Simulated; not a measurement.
# Geometry relaxation of Si16B (part 1 of 4)

System: Si16B (slab, 17 atoms in the cell).
Method: DFT PBE+D3(BJ), scalar-relativistic, plane waves, PAW, spin-polarised.

The structure derives from an entry of the Crystallography Open Database. The input holds or restrains some coordinates. Forces given for the steps count only the free coordinates. It belongs to a series of runs on one base structure; here: B over the place (0/6, 0/6) of the surface cell, its height relaxed. Figures and captions count atoms from 1; the log counts them from 0 in places.

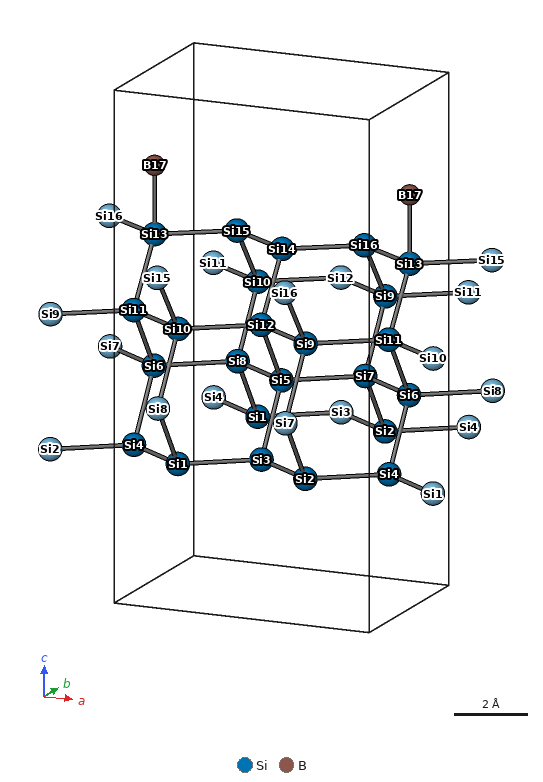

Fig. 1: The starting structure (ball-and-stick view of the cell of the calculation, with the vacuum cut short, seen slightly off an axis; neighbours outside the cell are drawn fainter; atoms are numbered from 1 in the order of the input). An atom can appear more than once, as a periodic image. Near neighbours in the periodic cell (some may lie outside the picture): Si has 3 Si at 2.29 to 2.35 Å; Si has 4 Si at 2.30 to 2.37 Å; Si has 1 B at 1.96 Å and 3 Si at 2.29 to 2.30 Å; B has 1 Si at 1.96 Å.

## Input
```yaml
crystal:
  lattice:
    - [7.6671877233, 0.0, 0.0]
    - [0.0, 5.4215204318, 0.0]
    - [0.0, 0.0, 24.7503907925]
  atoms:
    - { symbol: Si, position: [0.25, 0.0, 0.3434289208] }
    - { symbol: Si, position: [0.75, 0.0, 0.3434289208] }
    - { symbol: Si, position: [0.5, 0.25, 0.3434289208] }
    - { symbol: Si, position: [0.0, 0.25, 0.3434289208] }
    - { symbol: Si, position: [0.5, 0.5, 0.4208740387] }
    - { symbol: Si, position: [0.0, 0.5, 0.4208740387] }
    - { symbol: Si, position: [0.75, 0.75, 0.4208740387] }
    - { symbol: Si, position: [0.25, 0.75, 0.4208740387] }
    - { symbol: Si, position: [0.75, 0.0039556646, 0.4986656543] }
    - { symbol: Si, position: [0.25, 0.0039556646, 0.4986656543] }
    - { symbol: Si, position: [0.0, 0.2460443354, 0.4986656543] }
    - { symbol: Si, position: [0.5, 0.2460443354, 0.4986656543] }
    - { symbol: Si, position: [0.0, 0.5088953755, 0.5717673443] }
    - { symbol: Si, position: [0.5, 0.5088953755, 0.5717673443] }
    - { symbol: Si, position: [0.25, 0.7411046245, 0.5717673443] }
    - { symbol: Si, position: [0.75, 0.7411046245, 0.5717673443] }
    - { symbol: B, position: [0.0, 0.5088953755, 0.6509580131], spin: 1.0 }
basis:
  ecutwfc: 420
kpoints:
  mp_grid: { grid: [4, 6, 1] }
hamiltonian:
  xc: pbe
  dispersion: d3bj
scf:
  occupations: { method: gaussian, width: 0.05 }
output:
  forces: true
  eigenvalues: true
  populations: true
  write_density: true
  write_potential: true
  elf: true
  volumetric_format: npy
magnetization:
  spin_polarized: true
relax:
  adjacent_minimum: "off"
  f_tol: 0.02
  max_steps: 25
  constraints:
    - { sites: [0, 1, 2, 3, 4, 5, 6, 7, 8, 9, 10, 11, 12, 13, 14, 15] }
    - { site: 16, fix: xy }
efield:
  axis: 3
  dipole_correction: true
  ramp_width: 0.04
```

Launched with:
```bash
dft run input.yaml --threads 4 --pin off --max-ram 10240MiB --backend cpu --events-out ev --progress --plain --runs-dir out
```

## The program's output
```
Engine: dft, x86_64-unknown-linux-gnu
Pseudopotentials: kind: paw
Pseudopotential: Si, paw, valence charge 4, recommended cutoff 420 eV (normal), Si.paw
Pseudopotential: B, paw, valence charge 3, recommended cutoff 420 eV (normal), B.paw
Functional definition: PBE
  parameter kappa = 0.804
  parameter beta = 0.06672455060314922
  exchange = pbe_x(kappa = kappa, mu = beta*pi^2/3)
  correlation = pbe_c(beta = beta)
Crystal: 17 atoms, lattice volume = 1028.820 Å³
Basis set: ecut = 420 eV, 20069 PW (Γ), exchange–correlation on 108×80×360 points (8 copies of the dense FFT grid, shifted against one another)
Bands: 51, of which v1, the nominal top of the filled ones, is band 34 counted from 1 (33 counted from 0)
Symmetry: 2 space group operations
k-points: 12 of 24 (time reversal used)
Non-local potential: Si, projectors of the file, l = 0: 2, l = 1: 2, l = 2: 2
Non-local potential: B, projectors of the file, l = 0: 2, l = 1: 2, l = 2: 1
PAW form: soft (Blöchl's): semilocal exchange-correlation on the pseudo side does not see the compensation charge
PAW one-centre angular grid: Si, 110 points (default); XC on 64 Gauss nodes
PAW one-centre angular grid: B, 110 points (default); XC on 64 Gauss nodes
Initial density: superposition of atomic densities (neutral atoms: chi_scale 0, normalization atom)
Starting moments: Σ|m| = 1 μB on 1 of 17 sites
Initial wavefunctions: pseudopotential atomic-orbital guess
Functional: x = pbe(κ = 0.804, μ = 0.2195149727645171), c = pbe(β = 0.06672455060314922)
```

Timing: the PBE+D3(BJ) relaxation behind this (17 atoms in its input) took 8.4 min on 4 threads of Intel Xeon at 2.5 GHz (Skylake/Cascade Lake), with a peak memory of 2.2 GiB. The host was shared, so the time is rough. The program was a development build.
